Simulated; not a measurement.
# Monolayer Bi2TeSe2: surface electronic structure

Wanted: the bands by layer, the work function or ionisation potential, and valence spectra of monolayer Bi2TeSe2. Spin–orbit coupling is left out of the bands unless a step names it.

Main program and level: unnamed code; DFT, LDA, plane-wave PAW, default files, scalar-relativistic.

### Step 1. Starting point

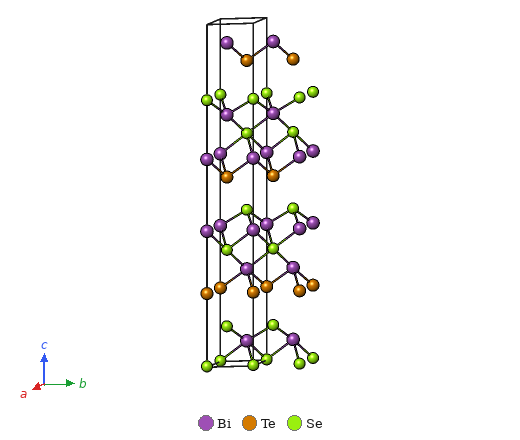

The starting structure, seen slightly off an axis (bismuth purple, tellurium orange, selenium green). 1×2×1 cells are drawn. This picture shows the conventional cell, with its axes. Bonds to atoms that aren't drawn are left out. Some periodic images of atoms are drawn too.

Coordinates:

```cif
data_structure
_symmetry_space_group_name_H-M 'R3m:H'
_symmetry_Int_Tables_number 160
_cell_length_a 4.2436
_cell_length_b 4.2436
_cell_length_c 30.7395
_cell_angle_alpha 90.000
_cell_angle_beta 90.000
_cell_angle_gamma 120.000
_cell_volume 479.40
loop_
_atom_site_label
_atom_site_type_symbol
_atom_site_symmetry_multiplicity
_atom_site_Wyckoff_symbol
_atom_site_fract_x
_atom_site_fract_y
_atom_site_fract_z
_atom_site_occupancy
Bi1 Bi 3 a 0.33333 0.66667 0.06346 1
Bi2 Bi 3 a 0.33333 0.66667 0.27318 1
Te1 Te 3 a 0.00000 0.00000 0.21496 1
Se1 Se 3 a 0.66667 0.33333 0.11265 1
Se2 Se 3 a 0.00000 0.00000 0.00243 1
```

### Step 2. The crystal that the slab is cut from

The crystal itself, as given and without relaxation, is the reference for what the surface changes.

input.yaml reads:

```yaml
crystal:
  lattice:
    - [2.121810561, 1.2250278986, 10.2464875018]
    - [-2.121810561, 1.2250278986, 10.2464875018]
    - [0.0, -2.4500557971, 10.2464875018]
  atoms:
    - { symbol: Bi, position: [0.60320906, 0.60320906, 0.60320906] }
    - { symbol: Bi, position: [0.39348756, 0.39348756, 0.39348756] }
    - { symbol: Te, position: [0.78504078, 0.78504078, 0.78504078] }
    - { symbol: Se, position: [0.22068817, 0.22068817, 0.22068817] }
    - { symbol: Se, position: [0.99757442, 0.99757442, 0.99757442] }
kpoints:
  mp_grid: { grid: [8, 8, 8] }
scf:
  occupations: { method: fermi_dirac, width: 0.02 }
  n_extra_bands: 12
hamiltonian:
  xc: lda
  pseudopotentials: { kind: paw }
output:
  forces: true
  stress: true
  efg: { contact_densities: true }
  dos:
    projected: true
    de: 0.05
    e_range: [-30, 12]
    nscf_kmesh: { grid: [12, 12, 12] }
```

Started as:

```sh
> dft run input.yaml --threads 2 --pin off --max-ram 6144MiB --backend cpu --events-out ev --progress --plain --runs-dir out
```

Numbers of over 12 decimals in the logs are rounded to 6 here.

The program printed:

```text
basis.fft_grid_basis auto: the FFT boxes are laid along the combinations [[1, 0, -1], [0, 1, -1], [0, 0, 1]] of the cell's own vectors, 4.244, 4.244 and 10.535 Å long. The dense box has 30×30×72 points. Along the cell's own vectors, as sized, it would have 72×72×72, 5.76 times as many. Of the 6 symmetry operations that the crystal satisfies within crystal.symmetry.tolerance (time reversal apart; of a slab, those that [...]
scf.n_extra_bands = 12 over 39 filled bands (N_el = 78.0): the run solves 51 bands
Te, Bi: output.efg is read without spin–orbit coupling, which moves field gradients at and beside such atoms by some per cent and up to a factor of two; PAW files take it under magnetization.noncollinear and magnetization.spin_orbit
Engine: dft, aarch64-unknown-linux-gnu
Pseudopotentials: kind: paw
Pseudopotential: Bi, paw, valence charge 15, recommended cutoff 420 eV (normal), Bi.paw
Pseudopotential: Te, paw, valence charge 16, recommended cutoff 420 eV (normal), Te.paw
Pseudopotential: Se, paw, valence charge 16, recommended cutoff 420 eV (normal), Se.paw
Functional definition: SPW92
  exchange = slater_x
  correlation = pw_c
Crystal: 5 atoms, lattice volume = 159.801 Å³
Basis set: ecut = 420 eV, 3125 PW (Γ), FFT grids on a1−a3, a2−a3, a3
Bands: 51, of which v1, the nominal top of the filled ones, is band 39 counted from 1 (38 counted from 0)
Symmetry: 6 space group operations
Space group: R3m (ITA 160), of the structure as read, at distance tolerance 5.4e-5 Å
k-points: 65 of 512 (time reversal used)
Non-local potential: Bi, projectors of the file, l = 0: 2, l = 1: 2, l = 2: 2, l = 3: 2
Non-local potential: Te, projectors of the file, l = 0: 2, l = 1: 2, l = 2: 2, l = 3: 2
Non-local potential: Se, projectors of the file, l = 0: 2, l = 1: 2, l = 2: 3, l = 3: 1
PAW form: soft (Blöchl's): semilocal exchange-correlation on the pseudo side does not see the compensation charge
PAW frozen core: Bi, regenerated for the run's functional, and the local potential with it (the file was generated under x = pbe(κ = 0.804, μ = 0.219515), c = pbe(β = 0.066725))
PAW frozen core: Te, regenerated for the run's functional, and the local potential with it (the file was generated under x = pbe(κ = 0.804, μ = 0.219515), c = pbe(β = 0.066725))
PAW frozen core: Se, regenerated for the run's functional, and the local potential with it (the file was generated under x = pbe(κ = 0.804, μ = 0.219515), c = pbe(β = 0.066725))
PAW one-centre angular grid: Bi, 590 points (default); XC on 64 Gauss nodes
PAW one-centre angular grid: Te, 590 points (default); XC on 64 Gauss nodes
PAW one-centre angular grid: Se, 590 points (default); XC on 64 Gauss nodes
Initial density: superposition of atomic densities (neutral atoms: chi_scale 0, normalization atom), corrected by the library's trained network
Initial wavefunctions: pseudopotential atomic-orbital guess
Functional: x = slater, c = lda
SCF iter   1: F=—  HF=-41766.927175 eV  |F-HF|=—  |Δ(HF+E_count)|=         —  Δρ=4.10e-3  dr2=3.98e-2  ethr=1.77e-3  ⟨swp⟩=7.7  Hψ=14442  notcnv=0  defer=59
preconditioner: auto → Resta (q_TF=auto, 2.421 Å⁻¹)  ε∞=3.2  [insulator: Δε(μ)=0.482 eV  Ē_g=10.367 eV  σ=0.020 eV  W_gap=1.00  n_scr=42 (ndim 8)  ℏωp=15.5 eV  f_vac=0.056  D(μ)=0.00/eV (n_scr^D=0)  ε∞_Penn≈3.2]
SCF iter   2: F=—  HF=-41766.917940 eV  |F-HF|=—  |Δ(HF+E_count)|=   9.23e-3  Δρ=2.22e-3  dr2=7.88e-3  ethr=5.10e-5  ⟨swp⟩=3.0  Hψ=4757  notcnv=0  defer=324
SCF iter   3: F=—  HF=-41766.917003 eV  |F-HF|=—  |Δ(HF+E_count)|=   9.37e-4  Δρ=1.18e-3  dr2=3.80e-3  ethr=1.01e-5  ⟨swp⟩=2.1  Hψ=3965  notcnv=0  defer=324
SCF iter   4: F=—  HF=-41766.916587 eV  |F-HF|=—  |Δ(HF+E_count)|=   4.16e-4  Δρ=3.66e-4  dr2=6.96e-4  ethr=4.88e-6  ⟨swp⟩=2.0  Hψ=3624  notcnv=0  defer=324
SCF iter   5: F=—  HF=-41766.916498 eV  |F-HF|=—  |Δ(HF+E_count)|=   8.84e-5  Δρ=1.19e-4  dr2=2.51e-5  ethr=8.93e-7  ⟨swp⟩=1.4  Hψ=3143  notcnv=0  defer=324
SCF iter   6: F=—  HF=-41766.916502 eV  |F-HF|=—  |Δ(HF+E_count)|=   4.10e-6  Δρ=3.44e-5  dr2=4.12e-6  ethr=3.22e-8  ⟨swp⟩=2.0  Hψ=5528  notcnv=0  defer=324
SCF iter   7: F=—  HF=-41766.916502 eV  |F-HF|=—  |Δ(HF+E_count)|=   3.61e-7  Δρ=1.43e-5  dr2=4.98e-7  ethr=5.28e-9  ⟨swp⟩=2.0  Hψ=5526  notcnv=0  defer=324
SCF iter   8: F=-41766.916502 eV  HF=-41766.916502 eV  |F-HF|=3.11e-8  |Δ(HF+E_count)|=   1.59e-7  Δρ=5.02e-6  dr2=8.62e-8  ethr=1.28e-10  ⟨swp⟩=13.1  Hψ=17373  notcnv=0
SCF 1 converged in 8 iterations: F = -41766.916502 eV  dr2 = 8.62e-8
  greatest PAW one-centre occupation: 1.000 electrons in one spin orbital (limit 2), on the Se atom at site 3 (counted from 0), in its partial waves of l = 2
NSCF: frozen V_eff on 189 k-points
SCF converged after 8 iterations
Free energy (F): -41766.916502 eV
Harris-Foulkes:  -41766.916502 eV  (|F-HF|=3.11e-8)
Internal energy: -41766.916502 eV  (E = F + TS)
E sigma→0 (E₀):  -41766.916502 eV
Entropy (-TS):   -0.000000 eV (-0.000 meV/atom)
Fermi energy:    7.922259 eV
--- Per-component energies (eV) ---
  E_band       = -1307.373684
  E_kinetic    = 1022.032598
  E_local      = -9956.766932  (includes V_loc(G=0)·N_el)
  E_nonlocal   = -352.381788
  E_hartree    = 4552.157511
  E_xc         = -632.224882
  E_vxc        = -591.061824  (∫ρ·V_xc dr)
  E_paw        = -28868.785397  (= ΣΔE_a)
  E_vpaw       = -533.510247  (= ΣTr[D̂ρ^β])
  E_aug_tail   = -0.002438  (compensation charges beyond the density's cutoff)
  E_ewald      = -7536.048790
  E_core_change = 5.103616  (= ΣΔE_core)
  E_smearing   = -0.000000  (= −TS)
  E_closure    = 0.000000  (closes the sum)
  Σ components = -41766.916502   (vs F -41766.916502, Δ=0.00e0)
--- Forces (eV/Å), atoms counted from 1 ---
  atom   1  Bi     0.00000000     0.00000000     0.05250810
  atom   2  Bi     0.00000000    -0.00000000    -0.04067509
  atom   3  Te     0.00000000    -0.00000000    -0.12630407
  atom   4  Se     0.00000000     0.00000000     0.07264865
  atom   5  Se     0.00000000     0.00000000     0.04179120
  max |Σ_I F_I| component: 3.12e-5 eV/Å
--- Stress (GPa, compression-positive) ---
       -2.682085       0.000000       0.000000
        0.000000      -2.682085      -0.000000
        0.000000      -0.000000      -2.792675
  P = ⅓ Tr σ = -2.7189 GPa (-27.189 kbar)
--- PAW observables at the nuclei: V_zz in 10²¹ V/m², potentials from the cell's mean, atoms counted from 1 ---
  atom   1  Bi V_zz =    +0.140407   η = 0.0000   by run symmetry: allowed
            electrostatic potential = -17827.496006 V   contact ρ = 17837831.945318 e/Å³
  atom   2  Bi V_zz =    +1.278881   η = 0.0000   by run symmetry: allowed
            electrostatic potential = -17827.579938 V   contact ρ = 17837773.705978 e/Å³
  atom   3  Te V_zz =    +1.369584   η = 0.0000   by run symmetry: allowed
            electrostatic potential = -8647.389453 V   contact ρ = 1462982.483920 e/Å³
  atom   4  Se V_zz =    -5.384345   η = 0.0000   by run symmetry: allowed
            electrostatic potential = -4711.384381 V   contact ρ = 261637.269280 e/Å³
  atom   5  Se V_zz =    +5.136257   η = 0.0000   by run symmetry: allowed
            electrostatic potential = -4711.471123 V   contact ρ = 261633.660807 e/Å³
--- Band table (eV; the first three rows and the last of 65) ---
  k-point 0: bands = [... 35 lower, 6.4255, 7.1364, 7.1364, 7.6649, 8.1558, 9.2428, 9.2428, 9.9559, ... 8 higher]
  k-point 1: bands = [... 35 lower, 6.6602, 6.9985, 7.0103, 7.3069, 8.8922, 9.6266, 9.6640, 9.9378, ... 8 higher]
  k-point 2: bands = [... 35 lower, 6.2577, 6.8075, 6.9454, 7.3635, 8.9441, 9.8822, 9.9532, 10.5862, ... 8 higher]
  k-point 64: bands = [... 35 lower, 6.5168, 7.0728, 7.0728, 7.3377, 8.4622, 9.4156, 9.4156, 9.8637, ... 8 higher]
```

It took 2 min on 2 threads of Arm Neoverse V1, shared host; peak memory 0.96 GiB.

Reading the cycles: dr2 is the Hartree energy of the density residual (eV), the measure of convergence; HF is the Harris–Foulkes estimate of the energy, which meets the free energy F at convergence.

This step gave:

```
free energy                                    : -41766.9165 eV
Fermi energy                                   : 7.922 eV
symmetry operations                            : 6
pressure                                       : -2.719 GPa
gap on the k-mesh                              : 0.4909 eV
zero of energy                                 : valence-band maximum
share of occupied states in no projected shell : 0.0035 of the occupied states in the window
```

Maxima picked by a test of local sharpness, so broad peaks and shoulders can be missing; peaks within 0.45 eV of a curve's cut are left out. Valence peaks, by row, the first 40 of 62 rows:

| photon energy (eV) | binding energy (eV) | height (% of the maximum within 13 eV) | main shell | its share (%) |
| --- | --- | --- | --- | --- |
| 21.2 | 10.29 | 12.28 | Bi 6s | 57.37 |
| 21.2 | 9.691 | 11.08 | Bi 6s | 54.52 |
| 21.2 | 4.391 | 38.74 | Se 4p | 53.91 |
| 21.2 | 3.991 | 35.65 | Se 4p | 55.46 |
| 21.2 | 3.241 | 74.16 | Se 4p | 52.86 |
| 21.2 | 2.991 | 83.47 | Se 4p | 54.51 |
| 21.2 | 2.291 | 83.21 | Se 4p | 52.24 |
| 21.2 | 1.141 | 85.3 | Se 4p | 69.88 |
| 21.2 | 0.7411 | 96.69 | Se 4p | 68.99 |
| 21.2 | 0.4911 | 100 | Se 4p | 69.41 |
| 40.8 | 22.64 | 26110 | Bi 5d | 99.99 |
| 40.8 | 12.14 | 55.66 | Se 4s | 66.59 |
| 40.8 | 11.09 | 20.07 | Te 5s | 26.79 |
| 40.8 | 10.29 | 16.58 | Bi 6s | 41.09 |
| 40.8 | 9.691 | 21.62 | Te 5s | 28.38 |
| 40.8 | 4.391 | 47.63 | Bi 6p | 53.93 |
| 40.8 | 3.991 | 43.19 | Bi 6p | 51.7 |
| 40.8 | 3.241 | 89.58 | Bi 6p | 46.1 |
| 40.8 | 2.991 | 100 | Bi 6p | 45.82 |
| 40.8 | 2.291 | 98.9 | Bi 6p | 40.41 |
| 40.8 | 1.141 | 86.67 | Se 4p | 56.1 |
| 40.8 | 0.7411 | 96.64 | Se 4p | 56.31 |
| 40.8 | 0.4911 | 98.58 | Se 4p | 57.44 |
| 1487 | 22.64 | 7383 | Bi 5d | 99.98 |
| 1487 | 12.14 | 100 | Se 4s | 88.28 |
| 1487 | 11.09 | 35.23 | Te 5s | 40.35 |
| 1487 | 10.29 | 30.25 | Bi 6s | 55.16 |
| 1487 | 9.691 | 40.78 | Te 5s | 39.78 |
| 1487 | 4.391 | 24.23 | Se 4p | 55.32 |
| 1487 | 3.991 | 22.37 | Se 4p | 56.69 |
| 1487 | 3.241 | 49.07 | Se 4p | 51.25 |
| 1487 | 2.991 | 55.23 | Se 4p | 52.85 |
| 1487 | 2.291 | 56.52 | Se 4p | 49.35 |
| 1487 | 1.141 | 60.15 | Se 4p | 63.58 |
| 1487 | 0.7411 | 69.59 | Se 4p | 61.5 |
| 1487 | 0.4911 | 73.21 | Se 4p | 60.83 |
| 5950 | 22.64 | 5081 | Bi 5d | 99.97 |
| 5950 | 12.14 | 100 | Se 4s | 84.69 |
| 5950 | 11.09 | 43.42 | Bi 6s | 44.83 |
| 5950 | 10.29 | 37.38 | Bi 6s | 67.43 |

The spectra weight each projected shell by its atomic cross section (Dirac–Hartree–Slater) and angular factor, for unpolarised light with the analyser at 54.7° from the beam. Broadening, on top of any smearing of the DOS itself: a Gaussian of 0.1 eV and a Lorentzian of 0.05 eV plus 0 times the binding energy (full widths), Fermi edge at 300 K. Curves are cut 10 eV under the photon energy, above any shell that the free atom's threshold puts out of reach, or at the lower edge of the window: 11 eV at 21.2 eV, 24.2 eV at 40.8 eV, 24.2 eV at 1486.7 eV, 24.2 eV at 5950 eV and 24.2 eV at 8047.8 eV. Dipole terms alone, which is rough above 3 keV; no background, satellites or final-state effects.

Share of each shell in the spectrum's area (%), by photon energy:

| shell | 21.2 eV | 40.8 eV | 1486.7 eV | 5950 eV | 8047.8 eV |
| --- | --- | --- | --- | --- | --- |
| Bi 6s | 3.7 | 0.3 | 2.2 | 4.5 | 5.9 |
| Bi 6p | 20.4 | 2.1 | 1.8 | 3.5 | 4.3 |
| Bi 5d | 0.0 | 93.0 | 81.5 | 77.5 | 74.2 |
| Te 5s | 0.1 | 0.2 | 1.6 | 2.6 | 3.1 |
| Te 5p | 18.0 | 1.2 | 2.6 | 2.8 | 2.9 |
| Se 4s | 0.0 | 0.6 | 4.1 | 5.4 | 6.2 |
| Se 4p | 57.8 | 2.6 | 6.2 | 3.7 | 3.3 |

[end of part 1 of 4]

[Logs are printed without paths, hosts, clocks, repeated set-up lines and the standing remarks that a program may print on its own settings, such as how far it seeks lower states.]

[Hosts, paths, dates, database ids (printed as entryN), source tags and the programs' standing remarks are cut or masked in the printed files.]

[Maps of the electrostatic potential energy from the program leave out the sawtooth potential of an applied field or a dipole correction, so their vacuum need not be flat; work functions include it.]
